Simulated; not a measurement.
# Se_C in MgAl2C2 (P-3m1), charge 0

Wanted: the geometry of Se_C at charge 0 in MgAl2C2 (P-3m1), and the states that it brings. We take a cell of 90 host atoms with 1 C taken out and 1 Se put in.

Calculated with an electronic-structure code; plane-wave PAW DFT, PBEsol; relaxation and single points of a defect supercell.

## 1. The starting structure

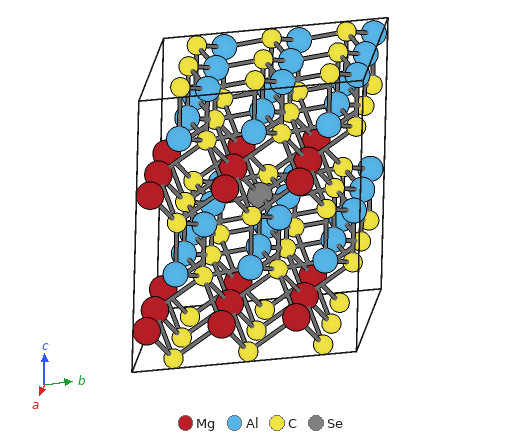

The cell as given, slightly off an axis (magnesium red, aluminium blue, carbon yellow, selenium grey). Some periodic images of atoms are drawn too.

The cell holds 90 atoms: 18 Mg, 36 Al, 35 C and 1 Se. Cell: a = 10.127 Å, b = 10.127 Å, c = 11.549 Å, α = 90.0°, β = 90.0°, γ = 120.0°. It derives from MgAl2C2 (space group P-3m1). Nearest the centre at fractional (0.556, 0.444, 0.365): Se45 at 0.00 Å, Al33 at 2.00 Å, Al73 at 2.00 Å, Al43 at 2.00 Å, Al42 at 2.20 Å, Mg76 at 2.49 Å, Mg46 at 2.49 Å, Mg86 at 2.49 Å.

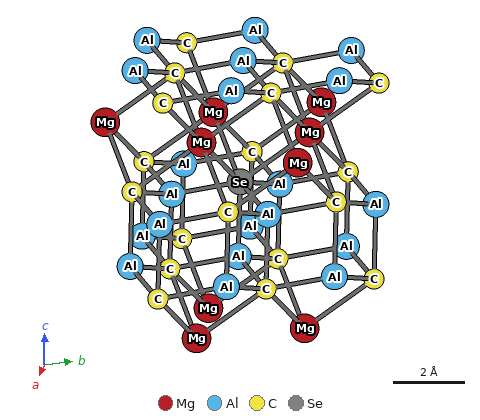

The atoms within 5 Å of the centre.

The host's dielectric constants go in as inputs: (7.69, 7.69, 8.95) for the electrons alone, (16.28, 16.28, 31.77) with the ions, computed on the host (DFPT, PBEsol).

The cell's shortest repeat is 10.1 Å.

## 2. Geometry, PBEsol

Random displacements of about 0.08 Å break the site symmetry at the start, so that the relaxation can reach a distorted minimum if there is one. Forces are taken at one point at (¼, ¼, ¼).

Contents of q0.relax/input.yaml:

```yaml
crystal:
  lattice:
    - [10.1268094, 0.0, 0.0]
    - [-5.0634047, 8.7700742, 0.0]
    - [0.0, 0.0, 11.54914966]
  atoms:
    - { symbol: Mg, position: [0.0, 0.0, 0.0] }
    - { symbol: Al, position: [0.22222222, 0.11111111, 0.17500095] }
    - { symbol: Al, position: [0.11111111, 0.22222222, 0.32499905] }
    - { symbol: C, position: [0.11111111, 0.22222222, 0.13465959] }
    - { symbol: C, position: [0.22222222, 0.11111111, 0.36534041] }
    - { symbol: Mg, position: [0.0, 0.0, 0.5] }
    - { symbol: Al, position: [0.22222222, 0.11111111, 0.67500095] }
    - { symbol: Al, position: [0.11111111, 0.22222222, 0.82499905] }
    - { symbol: C, position: [0.11111111, 0.22222222, 0.63465959] }
    - { symbol: C, position: [0.22222222, 0.11111111, 0.86534041] }
    - { symbol: Mg, position: [0.0, 0.33333333, 0.0] }
    - { symbol: Al, position: [0.22222222, 0.44444444, 0.17500095] }
    - { symbol: Al, position: [0.11111111, 0.55555556, 0.32499905] }
    - { symbol: C, position: [0.11111111, 0.55555556, 0.13465959] }
    - { symbol: C, position: [0.22222222, 0.44444444, 0.36534041] }
    - { symbol: Mg, position: [0.0, 0.33333333, 0.5] }
    - { symbol: Al, position: [0.22222222, 0.44444444, 0.67500095] }
    - { symbol: Al, position: [0.11111111, 0.55555556, 0.82499905] }
    - { symbol: C, position: [0.11111111, 0.55555556, 0.63465959] }
    - { symbol: C, position: [0.22222222, 0.44444444, 0.86534041] }
    - { symbol: Mg, position: [0.0, 0.66666667, 0.0] }
    - { symbol: Al, position: [0.22222222, 0.77777778, 0.17500095] }
    - { symbol: Al, position: [0.11111111, 0.88888889, 0.32499905] }
    - { symbol: C, position: [0.11111111, 0.88888889, 0.13465959] }
    - { symbol: C, position: [0.22222222, 0.77777778, 0.36534041] }
    - { symbol: Mg, position: [0.0, 0.66666667, 0.5] }
    - { symbol: Al, position: [0.22222222, 0.77777778, 0.67500095] }
    - { symbol: Al, position: [0.11111111, 0.88888889, 0.82499905] }
    - { symbol: C, position: [0.11111111, 0.88888889, 0.63465959] }
    - { symbol: C, position: [0.22222222, 0.77777778, 0.86534041] }
    - { symbol: Mg, position: [0.33333333, 0.0, 0.0] }
    - { symbol: Al, position: [0.55555556, 0.11111111, 0.17500095] }
    - { symbol: Al, position: [0.44444444, 0.22222222, 0.32499905] }
    - { symbol: C, position: [0.44444444, 0.22222222, 0.13465959] }
    - { symbol: C, position: [0.55555556, 0.11111111, 0.36534041] }
    - { symbol: Mg, position: [0.33333333, 0.0, 0.5] }
    - { symbol: Al, position: [0.55555556, 0.11111111, 0.67500095] }
    - { symbol: Al, position: [0.44444444, 0.22222222, 0.82499905] }
    - { symbol: C, position: [0.44444444, 0.22222222, 0.63465959] }
    - { symbol: C, position: [0.55555556, 0.11111111, 0.86534041] }
    - { symbol: Mg, position: [0.33333333, 0.33333333, 0.0] }
    - { symbol: Al, position: [0.55555556, 0.44444444, 0.17500095] }
    - { symbol: Al, position: [0.44444444, 0.55555556, 0.32499905] }
    - { symbol: C, position: [0.44444444, 0.55555556, 0.13465959] }
    - { symbol: Se, position: [0.55555556, 0.44444444, 0.36534041] }
    - { symbol: Mg, position: [0.33333333, 0.33333333, 0.5] }
    - { symbol: Al, position: [0.55555556, 0.44444444, 0.67500095] }
    - { symbol: Al, position: [0.44444444, 0.55555556, 0.82499905] }
    - { symbol: C, position: [0.44444444, 0.55555556, 0.63465959] }
    - { symbol: C, position: [0.55555556, 0.44444444, 0.86534041] }
    - { symbol: Mg, position: [0.33333333, 0.66666667, 0.0] }
    - { symbol: Al, position: [0.55555556, 0.77777778, 0.17500095] }
    - { symbol: Al, position: [0.44444444, 0.88888889, 0.32499905] }
    - { symbol: C, position: [0.44444444, 0.88888889, 0.13465959] }
    - { symbol: C, position: [0.55555556, 0.77777778, 0.36534041] }
    - { symbol: Mg, position: [0.33333333, 0.66666667, 0.5] }
    - { symbol: Al, position: [0.55555556, 0.77777778, 0.67500095] }
    - { symbol: Al, position: [0.44444444, 0.88888889, 0.82499905] }
    - { symbol: C, position: [0.44444444, 0.88888889, 0.63465959] }
    - { symbol: C, position: [0.55555556, 0.77777778, 0.86534041] }
    - { symbol: Mg, position: [0.66666667, 0.0, 0.0] }
    - { symbol: Al, position: [0.88888889, 0.11111111, 0.17500095] }
    - { symbol: Al, position: [0.77777778, 0.22222222, 0.32499905] }
    - { symbol: C, position: [0.77777778, 0.22222222, 0.13465959] }
    - { symbol: C, position: [0.88888889, 0.11111111, 0.36534041] }
    - { symbol: Mg, position: [0.66666667, 0.0, 0.5] }
    - { symbol: Al, position: [0.88888889, 0.11111111, 0.67500095] }
    - { symbol: Al, position: [0.77777778, 0.22222222, 0.82499905] }
    - { symbol: C, position: [0.77777778, 0.22222222, 0.63465959] }
    - { symbol: C, position: [0.88888889, 0.11111111, 0.86534041] }
    - { symbol: Mg, position: [0.66666667, 0.33333333, 0.0] }
    - { symbol: Al, position: [0.88888889, 0.44444444, 0.17500095] }
    - { symbol: Al, position: [0.77777778, 0.55555556, 0.32499905] }
    - { symbol: C, position: [0.77777778, 0.55555556, 0.13465959] }
    - { symbol: C, position: [0.88888889, 0.44444444, 0.36534041] }
    - { symbol: Mg, position: [0.66666667, 0.33333333, 0.5] }
    - { symbol: Al, position: [0.88888889, 0.44444444, 0.67500095] }
    - { symbol: Al, position: [0.77777778, 0.55555556, 0.82499905] }
    - { symbol: C, position: [0.77777778, 0.55555556, 0.63465959] }
    - { symbol: C, position: [0.88888889, 0.44444444, 0.86534041] }
    - { symbol: Mg, position: [0.66666667, 0.66666667, 0.0] }
    - { symbol: Al, position: [0.88888889, 0.77777778, 0.17500095] }
    - { symbol: Al, position: [0.77777778, 0.88888889, 0.32499905] }
    - { symbol: C, position: [0.77777778, 0.88888889, 0.13465959] }
    - { symbol: C, position: [0.88888889, 0.77777778, 0.36534041] }
    - { symbol: Mg, position: [0.66666667, 0.66666667, 0.5] }
    - { symbol: Al, position: [0.88888889, 0.77777778, 0.67500095] }
    - { symbol: Al, position: [0.77777778, 0.88888889, 0.82499905] }
    - { symbol: C, position: [0.77777778, 0.88888889, 0.63465959] }
    - { symbol: C, position: [0.88888889, 0.77777778, 0.86534041] }
  host:
    repeats: [3, 3, 2]
    atoms:
      - { symbol: Mg, position: [0.0, 0.0, 0.0] }
      - { symbol: Al, position: [0.66666667, 0.33333333, 0.35000189] }
      - { symbol: Al, position: [0.33333333, 0.66666667, 0.64999811] }
      - { symbol: C, position: [0.33333333, 0.66666667, 0.26931918] }
      - { symbol: C, position: [0.66666667, 0.33333333, 0.73068082] }
basis:
  ecutwfc: 420
  xc_grid: 2
hamiltonian:
  xc: pbesol
kpoints:
  mp_grid: { grid: [1, 1, 1], shift: [0.25, 0.25, 0.25] }
scf:
  occupations: { method: fixed }
  max_iter: 60
output:
  forces: true
  charged_corrections:
    epsilon: [7.69, 7.69, 8.95]
    static_epsilon: [16.28, 16.28, 31.77]
    defect_position: [0.555556, 0.444444, 0.36496]
relax:
  f_tol: 0.02
  max_steps: 80
  random_displacement: { amplitude: 0.08, seed: 9560 }
checkpoint:
  write: "../q0.relax.run"
  compress: false
  write_wavefunctions: true
  write_every: 100000
```

On the command line:

```console
$ dft run input.yaml --threads 4 --pin off --max-ram 6594MiB --backend cpu --events-out ev --progress --plain --runs-dir out
```

Numbers of over 12 decimals in the logs are rounded to 6 here.

The program printed:

```text
[... repeated set-up lines and file paths are left out, and long positions are rounded to six places ...]
Engine: dft, aarch64-unknown-linux-gnu
Pseudopotentials: kind: paw
Pseudopotential: Mg, paw, valence charge 10, recommended cutoff 420 eV (normal), Mg.paw
Pseudopotential: Al, paw, valence charge 3, recommended cutoff 420 eV (normal), Al.paw
Pseudopotential: C, paw, valence charge 4, recommended cutoff 420 eV (normal), C.paw
Pseudopotential: Se, paw, valence charge 16, recommended cutoff 420 eV (normal), Se.paw
Functional definition: PBEsol
  exchange = pbesol_x
  correlation = pbesol_c
Crystal: 90 atoms, lattice volume = 1025.713 Å³
Basis set: ecut = 420 eV, 20007 PW (Γ), exchange–correlation on 144×144×160 points (8 copies of the dense FFT grid, shifted against one another)
Bands: 312, of which v1, the nominal top of the filled ones, is band 222 counted from 1 (221 counted from 0)
Symmetry: 1 space group operations
k-points: 1
Non-local potential: Mg, projectors of the file, l = 0: 3, l = 1: 2, l = 2: 1
Non-local potential: Al, projectors of the file, l = 0: 2, l = 1: 2, l = 2: 1
Non-local potential: C, projectors of the file, l = 0: 2, l = 1: 2, l = 2: 1
Non-local potential: Se, projectors of the file, l = 0: 2, l = 1: 2, l = 2: 3, l = 3: 1
PAW form: soft (Blöchl's): semilocal exchange-correlation on the pseudo side does not see the compensation charge
PAW frozen core: Mg, regenerated for the run's functional, and the local potential with it (the file was generated under x = pbe(κ = 0.804, μ = 0.219515), c = pbe(β = 0.066725))
PAW frozen core: Al, regenerated for the run's functional, and the local potential with it (the file was generated under x = pbe(κ = 0.804, μ = 0.219515), c = pbe(β = 0.066725))
PAW frozen core: C, regenerated for the run's functional, and the local potential with it (the file was generated under x = pbe(κ = 0.804, μ = 0.219515), c = pbe(β = 0.066725))
PAW frozen core: Se, regenerated for the run's functional, and the local potential with it (the file was generated under x = pbe(κ = 0.804, μ = 0.219515), c = pbe(β = 0.066725))
PAW one-centre angular grid: Mg, 110 points (default); XC on 64 Gauss nodes
PAW one-centre angular grid: Al, 110 points (default); XC on 64 Gauss nodes
PAW one-centre angular grid: C, 110 points (default); XC on 64 Gauss nodes
PAW one-centre angular grid: Se, 590 points (default); XC on 64 Gauss nodes
Initial density: superposition of atomic densities (neutral atoms: chi_scale 0, normalization atom), corrected by the library's trained network
Initial wavefunctions: pseudopotential atomic-orbital guess
Functional: x = pbesol(κ = 0.804, μ = 0.123457), c = pbesol(β = 0.046)
SCF iter   1: F=—  HF=-67356.259220 eV  |F-HF|=—  |Δ(HF+E_count)|=         —  Δρ=1.08e-2  dr2=2.36e0  ethr=1.77e-3  ⟨swp⟩=5.0  Hψ=953  notcnv=0  defer=88
preconditioner: auto → Resta (q_TF=auto, 2.373 Å⁻¹)  ε∞=4.7  [insulator: Δε(μ)=0.080 eV  Ē_g=10.253 eV  n_scr=224 (ndim 8)  ℏωp=19.7 eV  f_vac=0.000  ε∞_Penn≈4.7]
SCF iter   2: F=—  HF=-67355.738616 eV  |F-HF|=—  |Δ(HF+E_count)|=   5.21e-1  Δρ=3.47e-3  dr2=1.75e-1  ethr=5.31e-4  ⟨swp⟩=3.0  Hψ=452  notcnv=0  defer=87
SCF iter   3: F=—  HF=-67355.712426 eV  |F-HF|=—  |Δ(HF+E_count)|=   2.62e-2  Δρ=2.10e-3  dr2=7.69e-2  ethr=3.94e-5  ⟨swp⟩=2.0  Hψ=373  notcnv=0  defer=88
SCF iter   4: F=—  HF=-67355.704090 eV  |F-HF|=—  |Δ(HF+E_count)|=   8.34e-3  Δρ=1.07e-3  dr2=1.65e-2  ethr=1.73e-5  ⟨swp⟩=2.0  Hψ=335  notcnv=0  defer=88
SCF iter   5: F=—  HF=-67355.701980 eV  |F-HF|=—  |Δ(HF+E_count)|=   2.11e-3  Δρ=2.91e-4  dr2=1.36e-3  ethr=3.71e-6  ⟨swp⟩=2.0  Hψ=228  notcnv=0  defer=88
SCF iter   6: F=—  HF=-67355.701409 eV  |F-HF|=—  |Δ(HF+E_count)|=   5.71e-4  Δρ=8.28e-5  dr2=1.00e-4  ethr=3.07e-7  ⟨swp⟩=2.0  Hψ=410  notcnv=0  defer=86
SCF iter   7: F=—  HF=-67355.701412 eV  |F-HF|=—  |Δ(HF+E_count)|=   2.91e-6  Δρ=4.08e-5  dr2=3.17e-5  ethr=2.26e-8  ⟨swp⟩=2.0  Hψ=334  notcnv=0  defer=86
SCF iter   8: F=-67355.701408 eV  HF=-67355.701410 eV  |F-HF|=2.03e-6  |Δ(HF+E_count)|=   2.30e-6  Δρ=1.32e-5  dr2=3.35e-6  ethr=2.25e-9  ⟨swp⟩=4.0  Hψ=887  notcnv=0
SCF 1 converged in 8 iterations: F = -67355.701408 eV  dr2 = 3.35e-6
  greatest PAW one-centre occupation: 1.000 electrons in one spin orbital (limit 2), on the Mg atom at site 75 (counted from 0), in its partial waves of l = 0
relax step   1: F+E_penalty+E_count = -67355.70140794 eV  Δ(F+E_penalty+E_count) = +0.000e0 eV  max|allowed force component| = 1.193e1 eV/Å  Δτ_max = 0.0000 Å  (8 SCF iters, dr2 threshold 1.00e-5 eV, accepted)
[... the SCF cycles and remarks between the steps are left out from here to the last step ...]
relax step   2: F+E_penalty+E_count = -67362.61109445 eV  Δ(F+E_penalty+E_count) = -6.910e0 eV  max|allowed force component| = 3.387e0 eV/Å  Δτ_max = 0.1950 Å  (5 SCF iters, dr2 threshold 1.00e-4 eV, accepted)
relax step   3: F+E_penalty+E_count = -67365.09108439 eV  Δ(F+E_penalty+E_count) = -2.480e0 eV  max|allowed force component| = 3.537e-1 eV/Å  Δτ_max = 0.2000 Å  (6 SCF iters, dr2 threshold 1.00e-4 eV, accepted)
relax step   4: F+E_penalty+E_count = -67365.23118107 eV  Δ(F+E_penalty+E_count) = -1.401e-1 eV  max|allowed force component| = 2.400e-1 eV/Å  Δτ_max = 0.0716 Å  (6 SCF iters, dr2 threshold 7.82e-6 eV, accepted)
relax step   5: F+E_penalty+E_count = -67365.26823271 eV  Δ(F+E_penalty+E_count) = -3.705e-2 eV  max|allowed force component| = 5.558e-2 eV/Å  Δτ_max = 0.0182 Å  (5 SCF iters, dr2 threshold 3.60e-6 eV, accepted)
relax step   6: F+E_penalty+E_count = -67365.27047584 eV  Δ(F+E_penalty+E_count) = -2.243e-3 eV  max|allowed force component| = 3.574e-2 eV/Å  Δτ_max = 0.0054 Å  (6 SCF iters, accepted)
relax step   7: F+E_penalty+E_count = -67365.26830370 eV  Δ(F+E_penalty+E_count) = +2.172e-3 eV  max|allowed force component| = 6.752e-2 eV/Å  Δτ_max = 0.0143 Å  (6 SCF iters, rejected (line search))
SCF iter   1: F=—  HF=-67365.273022 eV  |F-HF|=—  |Δ(HF+E_count)|=         —  Δρ=5.00e-4  dr2=3.26e-3  ethr=7.26e-6  ⟨swp⟩=5.0  Hψ=534  notcnv=0  defer=88
SCF iter   2: F=—  HF=-67365.272204 eV  |F-HF|=—  |Δ(HF+E_count)|=   8.17e-4  Δρ=2.58e-4  dr2=8.15e-4  ethr=7.35e-7  ⟨swp⟩=1.0  Hψ=320  notcnv=0  defer=87
SCF iter   3: F=—  HF=-67365.271983 eV  |F-HF|=—  |Δ(HF+E_count)|=   2.22e-4  Δρ=5.85e-5  dr2=5.06e-5  ethr=1.84e-7  ⟨swp⟩=2.0  Hψ=426  notcnv=0  defer=86
SCF iter   4: F=—  HF=-67365.271231 eV  |F-HF|=—  |Δ(HF+E_count)|=   7.52e-4  Δρ=1.76e-5  dr2=2.99e-6  ethr=1.14e-8  ⟨swp⟩=2.0  Hψ=365  notcnv=0  defer=86
SCF iter   5: F=—  HF=-67365.271231 eV  |F-HF|=—  |Δ(HF+E_count)|=   3.23e-7  Δρ=3.83e-6  dr2=2.20e-7  ethr=6.74e-10  ⟨swp⟩=2.0  Hψ=371  notcnv=0  defer=86
SCF iter   6: F=-67365.271231 eV  HF=-67365.271231 eV  |F-HF|=2.02e-8  |Δ(HF+E_count)|=   2.36e-8  Δρ=1.29e-6  dr2=2.93e-8  ethr=2.25e-11  ⟨swp⟩=4.0  Hψ=783  notcnv=0
SCF 8 converged in 6 iterations: F = -67365.271231 eV  dr2 = 2.93e-8
relax step   8: F+E_penalty+E_count = -67365.27123104 eV  Δ(F+E_penalty+E_count) = -7.552e-4 eV  max|allowed force component| = 1.077e-2 eV/Å  Δτ_max = 0.0050 Å  (6 SCF iters, accepted)
NSCF: frozen V_eff on 1 k-points
the band table was solved once a step of the walk had ended and its energy, with any forces and stress, was formed, with the checks that follow a solve (1448 applications of the Hamiltonian). They found nothing against the state; [...]
SCF converged after 6 iterations
Free energy (F): -67365.271231 eV
Harris-Foulkes:  -67365.271231 eV  (|F-HF|=2.02e-8)
Internal energy: -67365.271231 eV  (E = F + TS)
E sigma→0 (E₀):  -67365.271231 eV
Fermi energy:    10.639063 eV
--- Per-component energies (eV) ---
  E_band       = -5234.859424
  E_kinetic    = 5547.759648
  E_local      = -35755.611686  (includes V_loc(G=0)·N_el)
  E_nonlocal   = 2435.147124
  E_hartree    = 13571.209374
  E_xc         = -3781.258745
  E_vxc        = -3989.905090  (∫ρ·V_xc dr)
  E_paw        = -26631.173981  (= ΣΔE_a)
  E_vpaw       = -614.667159  (= ΣTr[D̂ρ^β])
  E_aug_tail   = -0.000608  (compensation charges beyond the density's cutoff)
  E_ewald      = -22754.837853
  E_core_change = 3.495494  (= ΣΔE_core)
  E_smearing   = -0.000000  (= −TS)
  E_closure    = -0.000000  (closes the sum)
  Σ components = -67365.271231   (vs F -67365.271231, Δ=0.00e0)
--- Forces (eV/Å), atoms counted from 1 ---
  atom   1  Mg    -0.00068919     0.00040733    -0.00291083
  atom   2  Al    -0.00096994    -0.00073602    -0.00334021
  [... 30 atoms left out ...]
  atom  33  Al     0.00249921    -0.00573350     0.00496516
  atom  34  C      0.00101497     0.00085230    -0.00106304
  [... 7 atoms left out ...]
  atom  42  Al     0.00023898    -0.00074436     0.00948397
  atom  43  Al    -0.00623153     0.00412944     0.00242385
  [... 1 atom left out ...]
  atom  45  Se     0.00015835     0.00132379    -0.00881088
  atom  46  Mg    -0.00058931    -0.00225772     0.00319523
  [... 26 atoms left out ...]
  atom  73  Al     0.00630319     0.00518315     0.00342372
  atom  74  C      0.00061420    -0.00038600    -0.00199626
  [... 1 atom left out ...]
  atom  76  Mg     0.00508135    -0.00347144     0.00265237
  [... 9 atoms left out ...]
  atom  86  Mg     0.00204988     0.00096808     0.00410804
  [... 4 atoms left out ...]
  max |Σ_I F_I| component: 9.59e-6 eV/Å
--- Band table (eV) ---
  k-point 0: bands = ["-65.9726", "-65.9661", "-65.9606", "-65.9292", [... 304 left out ...] "16.0528", "16.1177", "16.1868", "16.2378"]
--- Relaxed structure (8 steps of the walk, 7 accepted, 0 SCFs on fresh bases) ---
  F+E_penalty+E_count = -67365.27123104 eV   max|allowed force component| = 1.077e-2 eV/Å
  atoms:
    - { symbol: Mg, position: [-0.001094, 0.000270, -0.004230] }
    - { symbol: Al, position: [0.217445, 0.107204, 0.168554] }
    [... 30 atoms left out ...]
    - { symbol: Al, position: [0.426717, 0.186591, 0.315800] }
    - { symbol: C, position: [0.443163, 0.218085, 0.136085] }
    [... 7 atoms left out ...]
    - { symbol: Al, position: [0.556138, 0.442350, 0.160371] }
    - { symbol: Al, position: [0.427738, 0.571797, 0.317106] }
    [... 1 atom left out ...]
    - { symbol: Se, position: [0.556383, 0.444549, 0.388589] }
    - { symbol: Mg, position: [0.303486, 0.318603, 0.505243] }
    [... 26 atoms left out ...]
    - { symbol: Al, position: [0.813960, 0.573439, 0.316443] }
    - { symbol: C, position: [0.780947, 0.555935, 0.136523] }
    [... 1 atom left out ...]
    - { symbol: Mg, position: [0.681364, 0.318121, 0.506081] }
    [... 9 atoms left out ...]
    - { symbol: Mg, position: [0.680845, 0.695619, 0.505697] }
    [... 4 atoms left out ...]
```

Run time: 1.7 min. Hardware: 4 threads of Arm Neoverse V2, shared host; peak memory 2 GiB; 6.4 min of CPU time.

Relaxation path:

```
step  energy less that of the first step (eV)  largest force component (eV/Å)
   1                                   0.0000                         11.9341
   2                                  -6.9097                          3.3871
   3                                  -9.3897                          0.3537
   4                                  -9.5298                          0.2400
   5                                  -9.5668                          0.0556
   6                                  -9.5691                          0.0357
   7                                  -9.5669                          0.0675
   8                                  -9.5698                          0.0108
```

Relaxation step 7 was tried and not accepted.

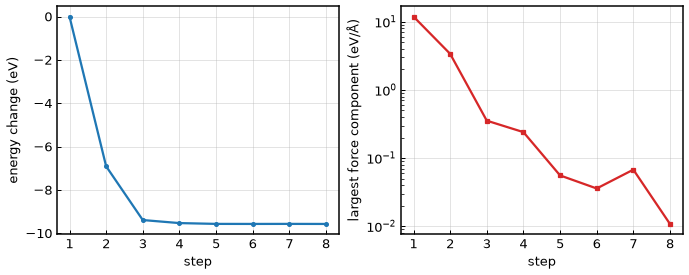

Energy and largest force along the relaxation.

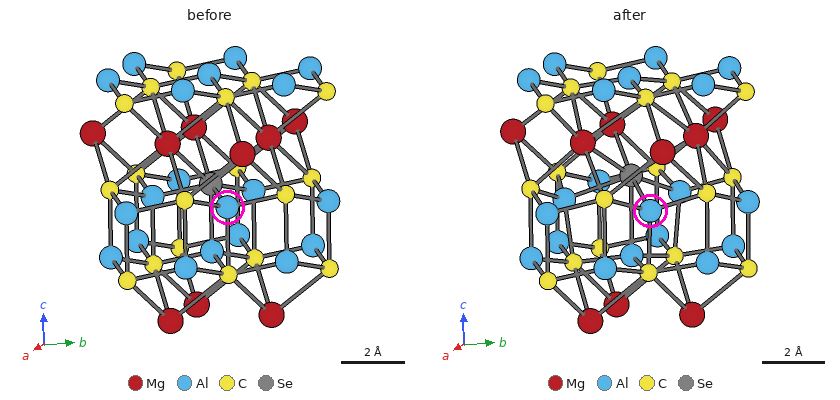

Before and after: the atoms that start within 5 Å of the centre. Al73, which moves most, is ringed if it is among them.

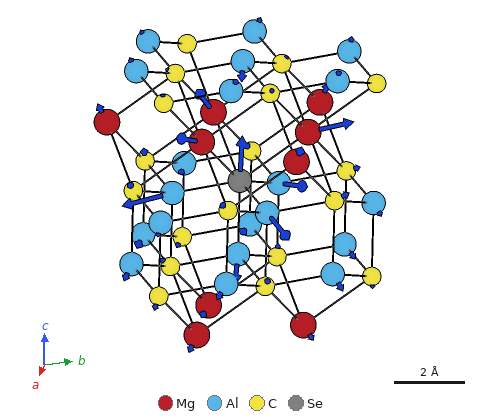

Displacements in the relaxation from the typed sites near the centre, exaggerated, the mean shift taken out; the longest in the cell stands for 0.33 Å.

The atoms that moved most (Å, from the sites as typed, ahead of the random displacement, the mean shift of all atoms taken out):

```
atom      dx      dy      dz  length
Al73   0.272   0.164  -0.091   0.330
Al33  -0.003  -0.305  -0.099   0.321
Al43  -0.256   0.150  -0.084   0.308
Se45   0.004   0.009   0.276   0.276
Mg86  -0.007   0.262   0.073   0.272
Mg46  -0.232  -0.122   0.068   0.271
Mg76   0.222  -0.126   0.078   0.266
Al42   0.012  -0.011  -0.162   0.162
```

The largest force component ends at 0.0108 eV/Å, within the tolerance of 0.02 eV/Å. The energy fell by 9.57 eV, counted from the randomly displaced start.

Neighbours of Se45 at the end:

```
atom  distance (Å)
Al43         2.391
Al73         2.408
Al33         2.413
Mg86         2.584
Mg76         2.589
Mg46         2.595
Al42         2.636
Al47         3.211
```

(Continued in part 2 of 2.)

[Logs are printed without paths, hosts, clocks, repeated set-up lines and the standing remarks that a program may print on its own settings, such as how far it seeks lower states.]

[Hosts, paths, dates, database ids (printed as entryN), source tags and the programs' standing remarks are cut or masked in the printed files.]

[A defect's name tells the site on which it was built; relaxed atoms can leave that site.]

[For some hosts the program warned that the k-mesh of the response run may be too coarse for force constants and the static dielectric constant; such warnings are not shown here.]
